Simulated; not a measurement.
## As_F in LiF (Fm-3m): charge-transition levels and formation energies

Wanted: the transition levels of a substitutional impurity in LiF (Fm-3m), from a cell of 54 host atoms with 1 F taken out and 1 As put in.

Program: an electronic-structure code. Level of theory: place-levels on PBEsol runs: charge-transition levels and formation energies with image-charge correction and potential alignment at the atomic sites; PAW set soft_1. Results are calculated unless marked as measured.

## 1. Starting point

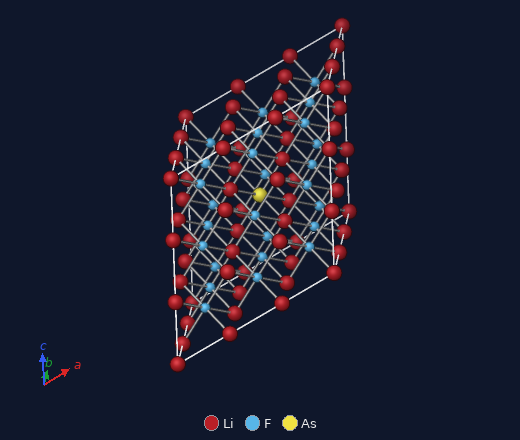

Start, viewed slightly off an axis; lithium red, fluorine blue, arsenic yellow. Bonds to atoms that aren't drawn are left out. Some periodic images of atoms are drawn too.

The cell holds 54 atoms: 27 Li, 26 F and 1 As. Its edges and angles: a = 8.499 Å, b = 8.499 Å, c = 8.499 Å, α = 60.0°, β = 60.0°, γ = 60.0°. It derives from LiF (space group Fm-3m). Nearest the centre at fractional (0.500, 0.500, 0.500): As28 at 0.00 Å, Li29 at 2.00 Å, Li35 at 2.00 Å, Li51 at 2.00 Å, Li47 at 2.00 Å, Li45 at 2.00 Å, Li33 at 2.00 Å, F12 at 2.83 Å.

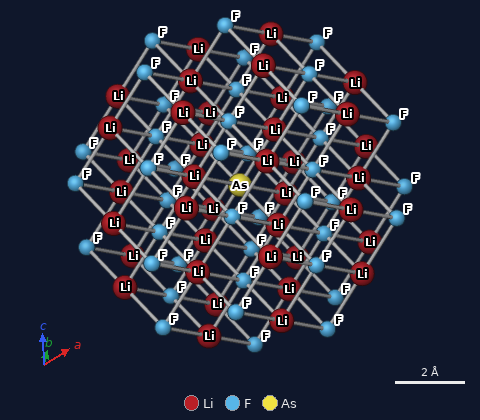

The atoms within 5 Å of the centre.

As a file:

```xyz
54
Lattice="0.0000 6.0099 6.0099 6.0099 0.0000 6.0099 6.0099 6.0099 0.0000" Properties=species:S:1:pos:R:3 pbc="T T T"
Li    0.0000    0.0000    0.0000
F     2.0033    2.0033    2.0033
Li    2.0033    2.0033    0.0000
F     4.0066    4.0066    2.0033
Li    4.0066    4.0066    0.0000
F     6.0099    6.0099    2.0033
Li    2.0033    0.0000    2.0033
F     4.0066    2.0033    4.0066
Li    4.0066    2.0033    2.0033
F     6.0099    4.0066    4.0066
Li    6.0099    4.0066    2.0033
F     8.0132    6.0099    4.0066
Li    4.0066    0.0000    4.0066
F     6.0099    2.0033    6.0099
Li    6.0099    2.0033    4.0066
F     8.0132    4.0066    6.0099
Li    8.0132    4.0066    4.0066
F    10.0165    6.0099    6.0099
Li    0.0000    2.0033    2.0033
F     2.0033    4.0066    4.0066
Li    2.0033    4.0066    2.0033
F     4.0066    6.0099    4.0066
Li    4.0066    6.0099    2.0033
F     6.0099    8.0132    4.0066
Li    2.0033    2.0033    4.0066
F     4.0066    4.0066    6.0099
Li    4.0066    4.0066    4.0066
As    6.0099    6.0099    6.0099
Li    6.0099    6.0099    4.0066
F     8.0132    8.0132    6.0099
Li    4.0066    2.0033    6.0099
F     6.0099    4.0066    8.0132
Li    6.0099    4.0066    6.0099
F     8.0132    6.0099    8.0132
Li    8.0132    6.0099    6.0099
F    10.0165    8.0132    8.0132
Li    0.0000    4.0066    4.0066
F     2.0033    6.0099    6.0099
Li    2.0033    6.0099    4.0066
F     4.0066    8.0132    6.0099
Li    4.0066    8.0132    4.0066
F     6.0099   10.0165    6.0099
Li    2.0033    4.0066    6.0099
F     4.0066    6.0099    8.0132
Li    4.0066    6.0099    6.0099
F     6.0099    8.0132    8.0132
Li    6.0099    8.0132    6.0099
F     8.0132   10.0165    8.0132
Li    4.0066    4.0066    8.0132
F     6.0099    6.0099   10.0165
Li    6.0099    6.0099    8.0132
F     8.0132    8.0132   10.0165
Li    8.0132    8.0132    8.0132
F    10.0165   10.0165   10.0165
```

Known beforehand: the electronic dielectric constant, 2.09, and the static one, 9.46, from a response run on this crystal (DFPT, PBEsol) at that run's own cell.

The cell's shortest repeat is 8.5 Å.

## 2. What was run first

A transition level is the Fermi level at which two charge states cost the same, so each charge needs its own total energy, at its own relaxed structure.

Random displacements of about 0.05 Å break the site symmetry at the start, so that the relaxation can reach a distorted minimum if there is one. Forces are taken at one point at (¼, ¼, ¼). The cell holds 2 electrons more than the neutral one, with a uniform background that keeps it neutral on the whole.

The sampling was tested on the host first: at the k-points planned (1x1x1 shifted 0.25 0.25 0.25) its energy lies 0.006 eV an atom from the dense-mesh value, under the bound of 0.02 eV set for this test; that bounds the host's error, not the defect's.

One state's input; the others differ in charge, spin, start and seed, and in occupations where the table says so.

Contents of qm2.relax/input.yaml:

```yaml
crystal:
  lattice:
    - [0.0, 2.00329385, 2.00329385]
    - [2.00329385, 0.0, 2.00329385]
    - [2.00329385, 2.00329385, 0.0]
  atoms:
    - { symbol: Li, position: [0.0, 0.0, 0.0] }
    - { symbol: F, position: [0.5, 0.5, 0.5] }
  supercell: [3, 3, 3]
  defects: [{ substitution: { at: 27, symbol: As } }]
total_charge: -2
basis:
  ecutwfc: 420
  xc_grid: 2
hamiltonian:
  xc: pbesol
  pseudopotentials: { kind: paw, paw: { folder: soft_1 }, xc_functional: pbe }
kpoints:
  mp_grid: { grid: [1, 1, 1], shift: [0.25, 0.25, 0.25] }
scf:
  occupations: { method: fixed }
  max_iter: 60
output:
  forces: true
  charged_corrections: { epsilon: 2.09, static_epsilon: 9.46 }
relax:
  f_tol: 0.02
  max_steps: 80
  random_displacement: { amplitude: 0.05, seed: 4795 }
checkpoint:
  write: "../qm2.relax.run"
  compress: false
  write_wavefunctions: true
  write_every: 100000
```

Run with:

```bash
dft run input.yaml --threads 4 --pin off --max-ram 7536MiB --backend cpu --events-out ev --progress --plain --runs-dir out
```

The relaxed structure is kept and the sampling changed to a 2×2×2 shifted mesh.

The run of this state that the levels use, under PBEsol:

Contents of qm2.point/input.yaml:

```yaml
crystal:
  checkpoint: "../qm2.relax.run"
  host: checkpoint
total_charge: -2
basis:
  ecutwfc: 420
  xc_grid: 2
hamiltonian:
  xc: pbesol
  pseudopotentials: { kind: paw, paw: { folder: soft_1 }, xc_functional: pbe }
kpoints:
  mp_grid: { grid: [2, 2, 2], shift: [0.5, 0.5, 0.5] }
scf:
  occupations: { method: fermi_dirac, width: 0.01 }
  max_iter: 60
output:
  forces: true
  eigenvalues: true
  charged_corrections:
    epsilon: 2.09
    static_epsilon: 9.46
    defect_position: [0.5, 0.5, 0.5]
  eigenstates: { localisation: true }
  populations: true
checkpoint:
  read: "../qm2.relax.run"
  write: "../qm2.point.run"
  compress: false
  write_wavefunctions: false
  write_every: 100000
```

Relaxations under PBEsol at one point at (¼, ¼, ¼); times on 4 threads of Arm Neoverse V2, shared host:

```
charge  moment (μB)  occupations        outcome  steps  largest displacement against the far atoms (Å)  time
    −2            0        fixed      converged     14                                            0.82  44 s
    −1            1        fixed      converged      6                                            0.27  49 s
     0            0        fixed  not converged      -                                               -  12 s
     0            0  fermi-dirac      converged      7                                            0.32  38 s
     0            2        fixed      converged      8                                            0.31  51 s
    +1            1        fixed      converged      6                                            0.34  78 s
    +1            3        fixed      converged      6                                            0.34  35 s
```

Single points under PBEsol at a 2×2×2 shifted mesh; times on 4 threads of Arm Neoverse V2, shared host:

```
charge  moment (μB)  occupations    outcome  time
    −2            0  fermi-dirac  converged  21 s
    −1            1  fermi-dirac  converged  51 s
     0            0  fermi-dirac  converged  26 s
     0            2  fermi-dirac  converged  55 s
    +1            1  fermi-dirac  converged  68 s
    +1            3  fermi-dirac  converged  52 s
```

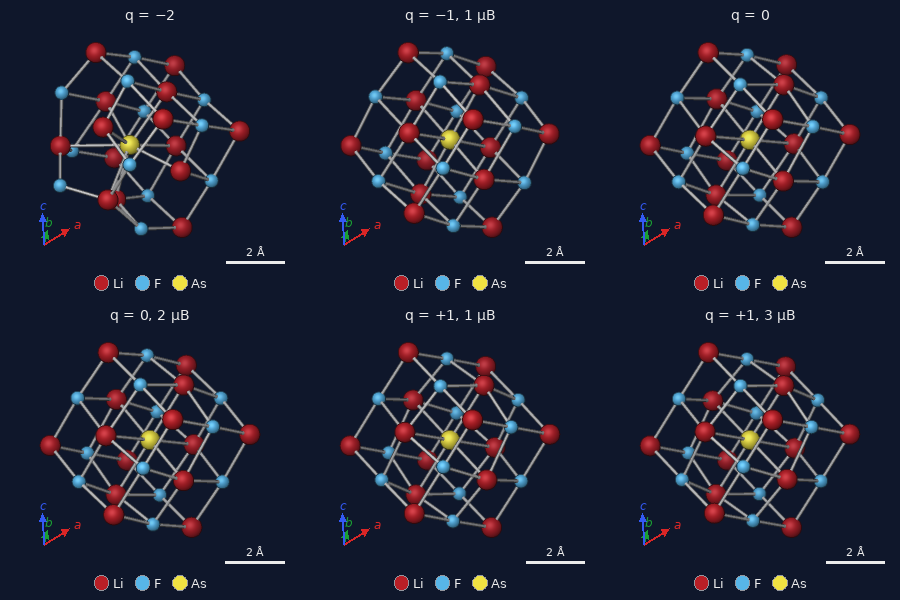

The structures near the centre after relaxation with PBEsol, by charge.

Distances (Å) from As28 to the nearest atoms after relaxation with PBEsol:

```
charge  moment (μB)       1.       2.       3.       4.       5.       6.
    −2            0  Li 2.18  Li 2.18  Li 2.23  Li 2.25  Li 2.29  Li 2.29
    −1            1  Li 2.23  Li 2.23  Li 2.24  Li 2.24  Li 2.24  Li 2.24
     0            0  Li 2.29  Li 2.29  Li 2.29  Li 2.29  Li 2.29  Li 2.29
     0            2  Li 2.29  Li 2.29  Li 2.29  Li 2.29  Li 2.29  Li 2.29
    +1            1  Li 2.34  Li 2.34  Li 2.34  Li 2.34  Li 2.34  Li 2.34
    +1            3  Li 2.34  Li 2.34  Li 2.34  Li 2.34  Li 2.34  Li 2.34
```

## 3. Levels against the band edges, PBEsol

A charged cell interacts with its images and the background, and its potential has another zero than the host's. place-levels removes the first by a point-charge model, screened by the static dielectric constant since the ions have relaxed around the charge, and the second by comparing potentials at atoms far from the defect.

The host is a run of the defect-free crystal in the same cutoffs, grids and k-points, so that basis and sampling errors cancel in part in the differences. The host is run in a cell of 2 atoms on a matching mesh. Its band edges are searched through the zone by a band path, so the gap is smaller than, or equal to, that on the mesh. Chemical potentials are energies per atom of F (F2 molecule) and As (grey arsenic (A7)), run with the same functional and cutoff.

Contents of levels.point.yaml:

```yaml
host:
  run: host.point.run
states: [qm2.point.run, qm1_M1.point.run, q0.point.run, q0_M2.point.run, qp1_M1.point.run, qp1_M3.point.run]
geometry_from:
  qm2.point.run: qm2.relax.run
  qm1_M1.point.run: qm1_M1.relax.run
  q0.point.run: q0.relax_smeared.run
  q0_M2.point.run: q0_M2.relax.run
  qp1_M1.point.run: qp1_M1.relax.run
  qp1_M3.point.run: qp1_M3.relax.run
chemical_potentials:
  F:
    energy: -797.650638
    dataset: "<sha256 of the dataset>"
  As:
    energy: -4813.029612
    dataset: "<sha256 of the dataset>"
epsilon: 2.09
static_epsilon: 9.46
vertical:
  - { from: qm2.point.run, to: qm2.point_neutral.run }
  - { from: qm1_M1.point.run, to: qm1_M1.point_neutral.run }
  - { from: qp1_M1.point.run, to: qp1_M1.point_neutral.run }
  - { from: qp1_M3.point.run, to: qp1_M3.point_neutral.run }
```

Run with:

```bash
dft place-levels levels.point.yaml -- --threads 4 --pin off --max-ram 7536MiB
```

Numbers of over 12 decimals in the logs are rounded to 6 here.

What it wrote:

```text
[... repeated set-up lines and file paths are left out, and long positions are rounded to six places ...]
(+1/0) 4.248 eV above the valence edge, 4.809 eV under the conduction edge
(0/-1) 5.595 eV above the valence edge, 3.462 eV under the conduction edge
(-1/-2) 6.542 eV above the valence edge, 2.515 eV under the conduction edge
formation energy of charge +1: +7.096 eV with the Fermi level at the valence edge
formation energy of charge 0: +11.344 eV with the Fermi level at the valence edge
formation energy of charge -1: +16.939 eV with the Fermi level at the valence edge
formation energy of charge -2: +23.481 eV with the Fermi level at the valence edge
vertical -2 to 0: no energy, since no alignment is typed
  the change from vertical[0].from (qm2.point.run) to vertical[0].to (qm2.point_neutral.run): by its potential at epsilon 2.09 it stands at 0.458 0.495 0.496, with an rms radius of about 1.6 Å (0.9 0.9 0.9 Å across the planes of the cell's vectors); [...]
vertical -1 to 0: no energy, since no alignment is typed
  the change from vertical[1].from (qm1_M1.point.run) to vertical[1].to (qm1_M1.point_neutral.run): by its potential at epsilon 2.09 it stands at 0.501 0.500 0.501, with an rms radius of about 1.6 Å (0.8 1.0 1.0 Å across the planes of the cell's vectors); [...]
vertical +1 to 0: no energy, since no alignment is typed
  the change from vertical[2].from (qp1_M1.point.run) to vertical[2].to (qp1_M1.point_neutral.run): by its potential at epsilon 2.09 it stands at 0.500 0.499 0.499, with an rms radius of about 1.5 Å (0.9 0.9 0.9 Å across the planes of the cell's vectors); [...]
vertical +1 to 0: no energy, since no alignment is typed
[...]
charge 0: states[2] (q0.point.run) stands 0.578 eV higher, with a moment of 0.00 μB against 2.00
  states[2] (q0.point.run): levels filled in part (TS 0.010 eV): its energy is of no whole electron's
  of states[5] (qp1_M3.point.run): its alignment with the host at atomic sites is doubtful: the cell is too small to show whether the defect's potential has decayed: take a larger one
  of states[3] (q0_M2.point.run): its alignment with the host at atomic sites is doubtful: the cell is too small to show whether the defect's potential has decayed: take a larger one
  of states[1] (qm1_M1.point.run): its alignment with the host at atomic sites is doubtful: the cell is too small to show whether the defect's potential has decayed: take a larger one
  of states[0] (qm2.point.run): it parts from the run that its charge is read beside by 2 carriers, of which the mean alone is read, by its potential at epsilon 2.09, taken for that of held ions (one typed too small widens it): that is narrow, but one of them [...]
  of states[4] (qp1_M1.point.run): its alignment with the host at atomic sites is doubtful: the cell is too small to show whether the defect's potential has decayed: take a larger one
  of states[2] (q0.point.run): its alignment with the host at atomic sites is doubtful: the cell is too small to show whether the defect's potential has decayed: take a larger one
  of vertical[0].from (qm2.point.run): it parts from the run that its charge is read beside by 2 carriers, of which the mean alone is read, by its potential at epsilon 2.09, taken for that of held ions (one typed too small widens it): that is narrow, but one [...]
  vertical[0].to (qm2.point_neutral.run): levels filled in part (TS 0.019 eV): its energy is of no whole electron's
  vertical[1].to (qm1_M1.point_neutral.run): levels filled in part (TS 0.017 eV): its energy is of no whole electron's
  vertical[2].to (qp1_M1.point_neutral.run): levels filled in part (TS 0.021 eV): its energy is of no whole electron's
  vertical[3].to (qp1_M3.point_neutral.run): levels filled in part (TS 0.021 eV): its energy is of no whole electron's
```

It took 0.51 s on 4 threads of Arm Neoverse V2, shared host.

Levels between the charges placed, in eV above the valence top:

```
        gap (eV)  (+1/0)  (0/−1)  (−1/−2)
PBEsol      9.06    4.25    5.60     6.54
```

Corrections by state:

```
charge  moment (μB)  image terms and alignment (eV)  band filling (eV)  ε used  over the lowest of its charge, as the program ranks them, band filling apart (eV)
    +1          3.0                           0.795                  -    9.46                                                                              0.000
     0          2.0                           0.000                  -       -                                                                              0.000
    −1          1.0                          -0.153                  -    9.46                                                                              0.000
    −2          0.0                           0.220                  -    9.46                                                                              0.000
    +1          1.0                           0.789                  -    9.46                                                                              0.516
     0          0.0                           0.000                  -       -                                                                              0.578
```

The charged structures listed were also run neutral, and place-levels reads from each pair, by the potential or the spins, how wide the charge is by which they differ; that can be the carrier of either run.

```
charge  rms radius (Å)  spread where it is widest against the cell (Å)  wide from (Å)  reading
    +1             1.5                                            0.85           1.20   narrow
    −1             1.6                                            0.99           1.20   narrow
    −2             1.6                                            0.94           1.20   narrow
```

The neutral runs of these pairs need not share the spin of the lowest neutral state, and very wide values only mean spread over the cell.

From the program's caveats on the states, each cut to its opening words:

- charge +1 (3 μB), 0 (2 μB), −1 (1 μB), −2, +1 (1 μB), 0: its alignment with the host at atomic sites is doubtful: the cell is too small to show whether the defect's potential has decayed: take a larger one
- charge −2: it parts from the run that its charge is read beside by 2 carriers, of which the mean alone is read, by its potential at epsilon 2.09, taken for that of held [...]
- charge −2: the far atoms show a dipole or second moment of the defect's charge, for which the correction takes or leaves out 0.616 eV: further moments aren't read, and [...]

The host's formation energy from the elements is -2.957 eV per atom; it sets how far the chemical potentials can move.

Limit set by the element alone; other compounds of these elements are not counted. Chemical potentials from the elements' reference states: F 0.00 eV, Li -5.91 eV, As 0.00 eV. Formation energies (F-rich), with the Fermi level at the valence top and at the conduction bottom (gap 9.06 eV):

```
charge  at valence top (eV)  at conduction bottom (eV)  correction included (eV)
    +1                 7.10                      16.15                      0.80
     0                11.34                      11.34                      0.00
    −1                16.94                       7.88                     -0.15
    −2                23.48                       5.37                      0.22
```

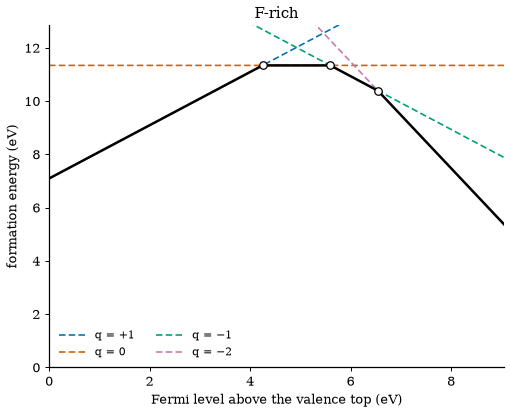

Formation energy against Fermi level; the thick line follows the lowest charge state and circles mark the transition levels.

Limit set by the element alone; other compounds of these elements are not counted. Chemical potentials from the elements' reference states: Li 0.00 eV, F -5.91 eV, As 0.00 eV. Formation energy by charge state (Li-rich; gap 9.06 eV):

```
charge  at valence top (eV)  at conduction bottom (eV)  correction included (eV)
    +1                 1.18                      10.24                      0.80
     0                 5.43                       5.43                      0.00
    −1                11.03                       1.97                     -0.15
    −2                17.57                      -0.55                      0.22
```

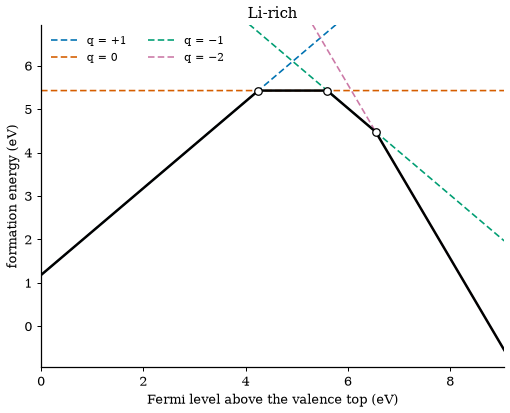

Formation energy against Fermi level; the thick line follows the lowest charge state and circles mark the transition levels.

## 4. Results

| Item | Value |
| --- | --- |
| gap of the host | 9.06 eV (PBEsol) |
| level (plus 1/0) | 4.25 eV above the valence top |
| level (0/minus 1) | 5.60 eV above the valence top |
| level (minus 1/minus 2) | 6.54 eV above the valence top |
| lowest of the charges placed, just above the valence top (0.02 eV) | +1 |
| lowest of the charges placed, just below the conduction bottom (0.02 eV) | −2 |
| lowest formation energy at mid-gap of the charges run, F-rich | 11.34 eV |
| lowest formation energy at mid-gap of the charges run, Li-rich | 5.43 eV |

Of the charges placed (−2, −1, 0 and +1), the lowest changes at 4.25 eV (+1/0), 5.60 eV (0/−1) and 6.54 eV (−1/−2) above the valence top, in a gap of 9.06 eV. Charges above +1 and below −2 were not placed, so these runs say nothing of levels that involve them. States placed: +1 at 3 μB and 1 μB; 0 at 2 μB and 0 μB; −1 at 1 μB; −2 at 0 μB. Other spin states or structures, where not listed, weren't placed. As is taken at its element; compounds, which aren't counted here, bound the chemical potentials and would shift these formation energies. The program doubts the alignment of potentials for at least one state, a sign that the cell is small. Keep in mind: the images are only 8.5 Å apart; PBEsol makes the gap too small and tends to spread out bound carriers; where a gas molecule sets a chemical potential or the host's formation energy, its binding is uncorrected.

[Logs are printed without paths, hosts, clocks, repeated set-up lines and the standing remarks that a program may print on its own settings, such as how far it seeks lower states.]

[Hosts, paths, dates, database ids (printed as entryN), source tags and the programs' standing remarks are cut or masked in the printed files.]

[Where a table of states has a column of steps, it counts the stored structures, which are thinned; the runs took as many ionic steps or more.]

[A defect's name tells the site on which it was built; relaxed atoms can leave that site.]

[For some hosts the program warned that the k-mesh of the response run may be too coarse for force constants and the static dielectric constant; such warnings are not shown here.]
